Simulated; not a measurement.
# Geometry relaxation of Mo₁₁BTe₂₄ (part 1 of 3)

- system: Mo₁₁BTe₂₄ (defect cell, 36 atoms in the cell)
- method: DFT PBE, scalar-relativistic, plane waves, PAW, spin-polarised

The structure derives from a Materials Project entry.

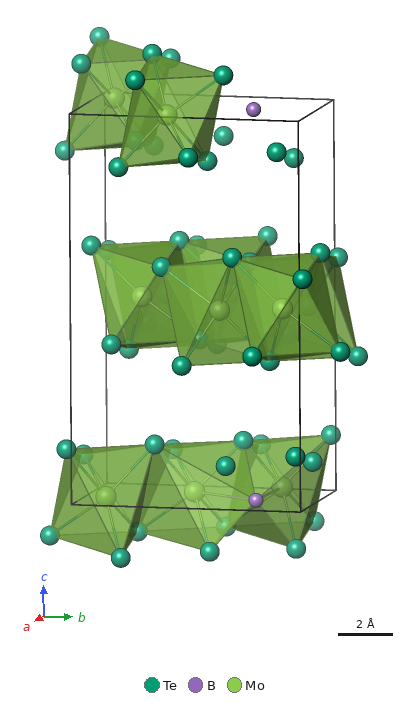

*The starting structure (polyhedral view of the cell of the calculation, seen slightly off an axis; polyhedra are completed across the faces of the cell). An atom can appear more than once, as a periodic image.*

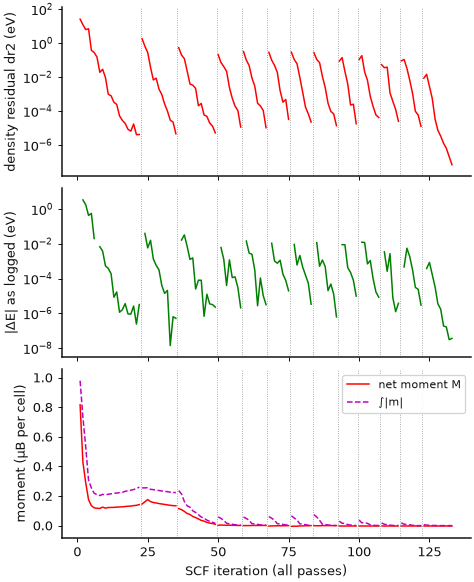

*Convergence of the self-consistent field: density residual dr2, size of the energy change and magnetic moment against the SCF iteration. The dotted lines part the SCF passes of the relaxation: geometry steps, rejected trials and re-solves on a re-selected basis.*

The 13 passes take 7 to 22 iterations each, 133 in all. The net moment goes from 0.8 to 0.0 μB per cell, and ∫|m| falls to zero.

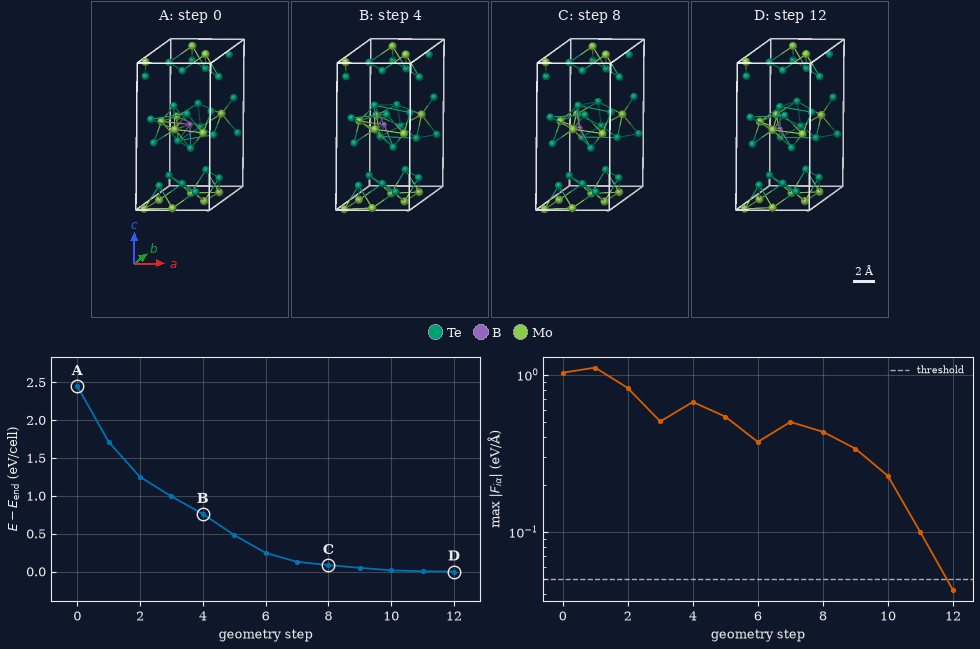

*Frames of the relaxation (ball-and-stick view of the cell of the calculation (origin shifted), seen slightly off an axis) above the curves, on which the letters mark them (the first geometry is step 0 here and step 1 in the log).*

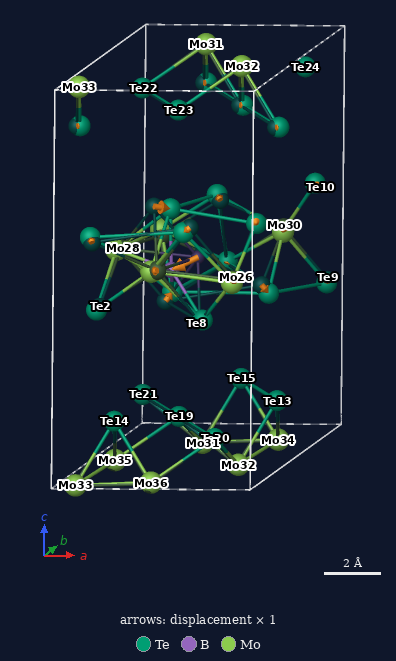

*Start (faint) and end (solid) with the displacements as orange arrows, at true length (ball-and-stick view of the cell of the calculation (origin shifted), seen slightly off an axis).*

The largest move is that of B25, 1.08 Å. By element the largest moves are B 1.08 Å, Te 0.67 Å, Mo 0.30 Å. The cell doesn't change. Among the contacts that change: B25–Mo29 2.826 → 2.115 Å, B25–Mo28 2.911 → 2.314 Å, Te4–Te11 3.681 → 3.156 Å, Te7–B25 2.728 → 2.240 Å. Among the angles that change: Te7–B25–Mo29 104.6° → 150.9°, Te8–B25–Mo28 103.9° → 145.6°, Te2–Te8–B25 89.3° → 118.5°. After 12 geometry steps the energy has fallen by 2.449 eV per cell of the calculation. The largest force component goes from 1 to 0.043 eV/Å. (Atoms are counted from 1 in the order of the input.)

The input and output of the run follow.

## Input file
```yaml
crystal:
  lattice:
    - [-6.34645, 3.494216, 0.0]
    - [-6.346449, -6.988432, 0.0]
    - [-0.549025, 0.0, 14.856159]
  atoms:
    - { symbol: Te, position: [0.715888061, 0.8609121233, 0.902769139] }
    - { symbol: Te, position: [0.053768, 0.526884, 0.901154] }
    - { symbol: Te, position: [0.387102, 0.193551, 0.901154] }
    - { symbol: Te, position: [0.4540664896, 0.9692357006, 0.0975917195] }
    - { symbol: Te, position: [0.7813794299, 0.6401342441, 0.0988215369] }
    - { symbol: Te, position: [0.112604, 0.306302, 0.09855] }
    - { symbol: Te, position: [0.2328453964, 0.8606125621, 0.8608708422], spin: 0.5 }
    - { symbol: Te, position: [0.5549042706, 0.5332436685, 0.8650774557], spin: 0.5 }
    - { symbol: Te, position: [0.893698, 0.196849, 0.861752] }
    - { symbol: Te, position: [0.939302, 0.969651, 0.137923] }
    - { symbol: Te, position: [0.2719407936, 0.638945678, 0.135111949], spin: 0.5 }
    - { symbol: Te, position: [0.605968, 0.302984, 0.137923] }
    - { symbol: Te, position: [0.878306, 0.689153, 0.638274] }
    - { symbol: Te, position: [0.21164, 0.35582, 0.638274] }
    - { symbol: Te, position: [0.544974, 0.022487, 0.638274] }
    - { symbol: Te, position: [0.621864, 0.810932, 0.362063] }
    - { symbol: Te, position: [0.955196, 0.477598, 0.362063] }
    - { symbol: Te, position: [0.28853, 0.144265, 0.362063] }
    - { symbol: Te, position: [0.375826, 0.687913, 0.598924] }
    - { symbol: Te, position: [0.70916, 0.35458, 0.598924] }
    - { symbol: Te, position: [0.042492, 0.021246, 0.598924] }
    - { symbol: Te, position: [0.124608, 0.812304, 0.401392] }
    - { symbol: Te, position: [0.457942, 0.478971, 0.401392] }
    - { symbol: Te, position: [0.791276, 0.145638, 0.401392] }
    - { symbol: B, position: [0.4576982397, 0.7211798747, 0.9948917902], spin: 0.5 }
    - { symbol: Mo, position: [0.78733, 0.393665, 0.99309] }
    - { symbol: Mo, position: [0.120664, 0.060332, 0.99309] }
    - { symbol: Mo, position: [0.0457386787, 0.7721740764, 0.0066827048] }
    - { symbol: Mo, position: [0.380179696, 0.44134215, 0.0072935761] }
    - { symbol: Mo, position: [0.71234, 0.10617, 0.006532] }
    - { symbol: Mo, position: [0.380144, 0.940072, 0.49352] }
    - { symbol: Mo, position: [0.713476, 0.606738, 0.49352] }
    - { symbol: Mo, position: [0.04681, 0.273405, 0.49352] }
    - { symbol: Mo, position: [0.786876, 0.893438, 0.506827] }
    - { symbol: Mo, position: [0.12021, 0.560105, 0.506827] }
    - { symbol: Mo, position: [0.453542, 0.226771, 0.506827] }
magnetization:
  spin_polarized: true
basis:
  ecutwfc: 420
  fft_grid_basis: typed
kpoints:
  mp_grid: { grid: [2, 1, 1] }
hamiltonian:
  xc: pbe
  pseudopotentials: { kind: paw }
scf:
  occupations: { method: gaussian, width: 0.05 }
output:
  forces: true
  stress: false
  eigenvalues: false
  bader: false
  write_density: false
  volumetric_format: npy
  populations: true
relax:
  adjacent_minimum: "off"
  max_steps: 30
  f_tol: 0.05
```

Launch command:
```bash
dft run input.yaml --threads 8 --pin off --max-ram 16384MiB --backend cpu --events-out ev --progress --plain --runs-dir out
```

## Log
```
settings of this run that can trade accuracy for cost: output.eigenvalues: false. Do not mix this run's numbers with those of runs without the same settings; the input reference describes each key
Engine: dft, x86_64-unknown-linux-gnu
Pseudopotentials: kind: paw
Pseudopotential: Te, paw, valence charge 16, recommended cutoff 420 eV (normal), Te.paw
Pseudopotential: B, paw, valence charge 3, recommended cutoff 420 eV (normal), B.paw
Pseudopotential: Mo, paw, valence charge 14, recommended cutoff 420 eV (normal), Mo.paw
Functional definition: PBE
  parameter kappa = 0.804
  parameter beta = 0.06672455060314922
  exchange = pbe_x(kappa = kappa, mu = beta*pi^2/3)
  correlation = pbe_c(beta = beta)
Crystal: 36 atoms, lattice volume = 988.345 Å³
Basis set: ecut = 420 eV, 19287 PW (Γ), exchange–correlation on 100×128×200 points (8 copies of the dense FFT grid, shifted against one another)
Bands: 326, of which v1, the nominal top of the filled ones, is band 271 counted from 1 (270 counted from 0)
Symmetry: 1 space group operations
Space group: P1 (ITA 1), of the structure as read, at distance tolerance 1.0e-4 Å
Magnetic group: BNS 1.1 (UNI 1), of the structure as read, at distance tolerance 1.0e-4 Å
k-points: 2
Non-local potential: Te, projectors of the file, l = 0: 2, l = 1: 2, l = 2: 2, l = 3: 2
Non-local potential: B, projectors of the file, l = 0: 2, l = 1: 2, l = 2: 1
Non-local potential: Mo, projectors of the file, l = 0: 3, l = 1: 2, l = 2: 2, l = 3: 1
PAW form: soft (Blöchl's): semilocal exchange-correlation on the pseudo side does not see the compensation charge
PAW one-centre angular grid: Te, 590 points (default); XC on 64 Gauss nodes
PAW one-centre angular grid: B, 110 points (default); XC on 64 Gauss nodes
PAW one-centre angular grid: Mo, 590 points (default); XC on 64 Gauss nodes
Starting moments: Σ|m| = 2 μB on 4 of 36 sites
Initial wavefunctions: pseudopotential atomic-orbital guess
Functional: x = pbe(κ = 0.804, μ = 0.2195149727645171), c = pbe(β = 0.06672455060314922)
SCF iter   1: F=—  HF=-222201.825757 eV  |F-HF|=—  |Δ(HF+E_count)|=         —  Δρ=2.33e-2 (↑2.30e-2 ↓2.33e-2)  dr2=2.64e1  dr2_m=4.39e-2  M=0.816 μB ∫|m|=0.979 μB  β_m=0.30  ethr=3.10e-3  ⟨swp⟩=6.0  Hψ=4662  notcnv=0  defer=25
Mixer restart at iter 1: flushing history
preconditioner: auto → Kerker (q_TF=auto, 2.468 Å⁻¹)  [metal: Δε(μ)=0.022 eV  Ē_g=7.361 eV  σ=0.050 eV  W_gap=0.24  n_scr=248 (ndim 8)  ℏωp=17.2 eV  f_vac=0.061  D(μ)=18.23/eV (n_scr^D=98)]
spin=Collinear: Kerker preconditioning applied to the charge; magnetization (m = ρ↑ − ρ↓) channel mixes plain (no charge-response kernel on spin).
SCF iter   2: F=—  HF=-222198.396212 eV  |F-HF|=—  |Δ(HF+E_count)|=    3.43e0  Δρ=1.45e-2 (↑1.45e-2 ↓1.45e-2)  dr2=1.24e1  dr2_m=3.46e-2  M=0.428 μB ∫|m|=0.733 μB  β_m=0.49  ethr=3.10e-3  ⟨swp⟩=2.0  Hψ=1529  notcnv=0  defer=191
SCF iter   3: F=—  HF=-222196.572543 eV  |F-HF|=—  |Δ(HF+E_count)|=    1.82e0  Δρ=6.93e-3 (↑6.89e-3 ↓6.93e-3)  dr2=6.36e0  dr2_m=9.32e-3  M=0.289 μB ∫|m|=0.531 μB  β_m=0.74  ethr=2.29e-3  ⟨swp⟩=2.0  Hψ=1579  notcnv=0  defer=191
SCF iter   4: F=—  HF=-222196.133460 eV  |F-HF|=—  |Δ(HF+E_count)|=   4.39e-1  Δρ=7.53e-3 (↑7.40e-3 ↓7.53e-3)  dr2=7.14e0  dr2_m=1.86e-3  M=0.175 μB ∫|m|=0.307 μB  β_m=0.57  ethr=1.18e-3  ⟨swp⟩=3.0  Hψ=1897  notcnv=0  defer=191
SCF iter   5: F=—  HF=-222195.556025 eV  |F-HF|=—  |Δ(HF+E_count)|=   5.77e-1  Δρ=1.55e-3 (↑1.54e-3 ↓1.55e-3)  dr2=3.86e-1  dr2_m=2.66e-4  M=0.135 μB ∫|m|=0.255 μB  β_m=0.74  ethr=1.18e-3  ⟨swp⟩=2.2  Hψ=1530  notcnv=0  defer=190
SCF iter   6: F=—  HF=-222195.535478 eV  |F-HF|=—  |Δ(HF+E_count)|=   2.05e-2  Δρ=1.46e-3 (↑1.46e-3 ↓1.43e-3)  dr2=2.86e-1  dr2_m=8.85e-5  M=0.120 μB ∫|m|=0.218 μB  β_m=0.73  ethr=7.13e-5  ⟨swp⟩=2.0  Hψ=1659  notcnv=0  defer=190
SCF iter   7: F=—  HF=-222195.528151 eV  |F-HF|=—  |Δ(HF+E_count)|=         —  Δρ=1.10e-3 (↑1.10e-3 ↓1.08e-3)  dr2=1.52e-1  dr2_m=5.52e-5  M=0.117 μB ∫|m|=0.210 μB  β_m=0.73  ethr=5.28e-5  ⟨swp⟩=2.0  Hψ=1584  notcnv=0  defer=190
SCF iter   8: F=—  HF=-222195.521194 eV  |F-HF|=—  |Δ(HF+E_count)|=   6.96e-3  Δρ=4.32e-4 (↑4.32e-4 ↓4.22e-4)  dr2=1.95e-2  dr2_m=1.39e-5  M=0.116 μB ∫|m|=0.203 μB  β_m=0.78  ethr=2.81e-5  ⟨swp⟩=2.0  Hψ=1441  notcnv=0  defer=190
SCF iter   9: F=—  HF=-222195.525036 eV  |F-HF|=—  |Δ(HF+E_count)|=   3.84e-3  Δρ=4.92e-4 (↑4.91e-4 ↓4.92e-4)  dr2=2.93e-2  dr2_m=1.22e-5  M=0.125 μB ∫|m|=0.211 μB  β_m=0.78  ethr=3.60e-6  ⟨swp⟩=2.0  Hψ=1671  notcnv=0  defer=190
SCF iter  10: F=—  HF=-222195.525581 eV  |F-HF|=—  |Δ(HF+E_count)|=   5.45e-4  Δρ=2.92e-4 (↑2.92e-4 ↓2.72e-4)  dr2=9.54e-3  dr2_m=4.52e-6  M=0.118 μB ∫|m|=0.208 μB  β_m=0.66  ethr=3.60e-6  ⟨swp⟩=2.0  Hψ=1696  notcnv=0  defer=190
SCF iter  11: F=—  HF=-222195.525973 eV  |F-HF|=—  |Δ(HF+E_count)|=   3.92e-4  Δρ=1.02e-4 (↑9.61e-5 ↓1.02e-4)  dr2=1.00e-3  dr2_m=2.34e-6  M=0.122 μB ∫|m|=0.212 μB  β_m=0.81  ethr=1.76e-6  ⟨swp⟩=2.0  Hψ=1412  notcnv=0  defer=190
SCF iter  12: F=—  HF=-222195.526166 eV  |F-HF|=—  |Δ(HF+E_count)|=   1.93e-4  Δρ=8.36e-5 (↑8.32e-5 ↓8.36e-5)  dr2=8.08e-4  dr2_m=1.89e-6  M=0.123 μB ∫|m|=0.215 μB  β_m=0.80  ethr=1.85e-7  ⟨swp⟩=2.0  Hψ=1633  notcnv=0  defer=190
SCF iter  13: F=—  HF=-222195.526175 eV  |F-HF|=—  |Δ(HF+E_count)|=   8.56e-6  Δρ=5.18e-5 (↑4.87e-5 ↓5.18e-5)  dr2=3.36e-4  dr2_m=1.21e-6  M=0.123 μB ∫|m|=0.218 μB  β_m=0.71  ethr=1.49e-7  ⟨swp⟩=2.0  Hψ=1483  notcnv=0  defer=190
SCF iter  14: F=—  HF=-222195.526192 eV  |F-HF|=—  |Δ(HF+E_count)|=   1.73e-5  Δρ=4.67e-5 (↑4.67e-5 ↓3.36e-5)  dr2=2.50e-4  dr2_m=9.36e-7  M=0.125 μB ∫|m|=0.220 μB  β_m=0.60  ethr=6.20e-8  ⟨swp⟩=2.0  Hψ=1451  notcnv=0  defer=190
SCF iter  15: F=—  HF=-222195.526191 eV  |F-HF|=—  |Δ(HF+E_count)|=   1.17e-6  Δρ=2.31e-5 (↑2.31e-5 ↓1.95e-5)  dr2=5.29e-5  dr2_m=1.01e-6  M=0.126 μB ∫|m|=0.223 μB  β_m=0.67  ethr=1.16e-8  ⟨swp⟩=2.0  Hψ=3120  notcnv=0
SCF iter  16: F=—  HF=-222195.526192 eV  |F-HF|=—  |Δ(HF+E_count)|=   1.65e-6  Δρ=1.81e-5 (↑1.81e-5 ↓1.26e-5)  dr2=2.86e-5  dr2_m=8.55e-7  M=0.127 μB ∫|m|=0.225 μB  β_m=0.83  ethr=9.77e-9  ⟨swp⟩=2.2  Hψ=2394  notcnv=0
SCF iter  17: F=—  HF=-222195.526196 eV  |F-HF|=—  |Δ(HF+E_count)|=   3.68e-6  Δρ=1.59e-5 (↑1.43e-5 ↓1.59e-5)  dr2=1.90e-5  dr2_m=6.87e-7  M=0.129 μB ∫|m|=0.232 μB  β_m=0.73  ethr=5.29e-9  ⟨swp⟩=3.0  Hψ=2914  notcnv=0
SCF iter  18: F=—  HF=-222195.526197 eV  |F-HF|=—  |Δ(HF+E_count)|=   9.45e-7  Δρ=1.45e-5 (↑1.45e-5 ↓9.08e-6)  dr2=8.57e-6  dr2_m=5.69e-7  M=0.131 μB ∫|m|=0.235 μB  β_m=0.80  ethr=3.52e-9  ⟨swp⟩=2.5  Hψ=2411  notcnv=0
SCF iter  19: F=—  HF=-222195.526198 eV  |F-HF|=—  |Δ(HF+E_count)|=   9.14e-7  Δρ=1.26e-5 (↑9.31e-6 ↓1.26e-5)  dr2=6.68e-6  dr2_m=5.65e-7  M=0.132 μB ∫|m|=0.239 μB  β_m=0.80  ethr=1.58e-9  ⟨swp⟩=2.2  Hψ=2392  notcnv=0
SCF iter  20: F=—  HF=-222195.526201 eV  |F-HF|=—  |Δ(HF+E_count)|=   2.67e-6  Δρ=1.50e-5 (↑1.50e-5 ↓1.38e-5)  dr2=1.76e-5  dr2_m=4.59e-7  M=0.135 μB ∫|m|=0.244 μB  β_m=0.61  ethr=1.23e-9  ⟨swp⟩=3.0  Hψ=2911  notcnv=0  recentre
SCF iter  21: F=—  HF=-222195.526201 eV  |F-HF|=—  |Δ(HF+E_count)|=   2.44e-7  Δρ=1.02e-5 (↑6.82e-6 ↓1.02e-5)  dr2=4.15e-6  dr2_m=3.76e-7  M=0.137 μB ∫|m|=0.249 μB  β_m=0.56  ethr=1.23e-9  ⟨swp⟩=3.0  Hψ=2396  notcnv=0
SCF iter  22: F=-222195.526201 eV  HF=-222195.526204 eV  |F-HF|=2.67e-6  |Δ(HF+E_count)|=   3.24e-6  Δρ=9.23e-6 (↑8.87e-6 ↓9.23e-6)  dr2=4.23e-6  dr2_m=2.64e-7  M=0.142 μB ∫|m|=0.261 μB  ethr=7.67e-10  ⟨swp⟩=3.0  Hψ=3442  notcnv=0
SCF 1 converged in 22 iterations: F = -222195.526201 eV  dr2 = 4.23e-6
  greatest PAW one-centre occupation: 0.998 electrons in one spin orbital (limit 2), on the Mo atom at site 28 (counted from 0), in its partial waves of l = 0
relax step   1: F+E_penalty+E_count = -222195.52620143 eV  Δ(F+E_penalty+E_count) = +0.000e0 eV  max|allowed force component| = 1.032e0 eV/Å  Δτ_max = 0.0000 Å  (22 SCF iters, dr2 threshold 6.25e-5 eV, accepted)
Initial density: handed on by an earlier stage of this run
Starting moments: Σ|m| = 2 μB on 4 of 36 sites; this step starts from the density that it was given
Initial wavefunctions: those handed on with the density
iter 1 solved again at ethr=3.42e-4 eV; its pass at ethr=3.10e-3 eV (dr2=1.85e0 eV) is discarded
```

The run behind this (36 atoms in its input) took 2.8 min (wall time) on 8 threads of Intel Xeon Platinum 8375C (Ice Lake), with a peak memory of 5 GiB. The host was shared with other jobs. The program was a development build.
